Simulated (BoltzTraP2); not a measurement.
# CaAlSiH: the thermopower peaks and the band gap

CaAlSiH (space group P3m1, No. 156), a = 4.090 Å and c = 4.458 Å. Bands from the unnamed code with r²SCAN, interpolated and summed by BoltzTraP2 with a constant relaxation time.

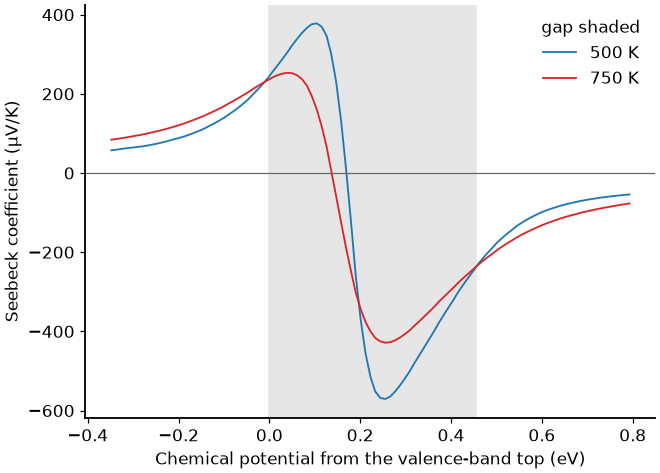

At 500 K S reaches 378 µV/K on the hole side of the gap and −571 µV/K on the electron side. It passes through zero at 0.17 eV, where the parts of holes and electrons cancel. The rule of Goldsmid and Sharp, E_g ≈ 2e|S|T at the largest |S|, gives 0.57 eV; the gap of these bands is 0.45 eV. The rule is rough where one side conducts better than the other, as here. r²SCAN tends to make gaps too small, and the peaks with them. Whether CaAlSiH takes this structure at room conditions isn't tested here.

Unless a measurement is named, the values are calculated.

Wall times in the study that this comes from, which may hold more runs than are used here (r2SCAN, CaAlSiH, 4 atoms), all on 2 threads of Arm Neoverse V2, shared host:

| program | run | k-mesh | cutoff | dense mesh | wall time |
| --- | --- | --- | --- | --- | --- |
| unnamed code | SCF | 12×12×8 | 500 eV | – | 15 s |
| unnamed code | SCF, dense-mesh levels and bands, from a saved state | 12×12×8 | 500 eV | 18×18×12 | 43 s |
| BoltzTraP2 | BoltzTraP2 interpolation and integration | – | – | 18×18×12 | 4.9 s |
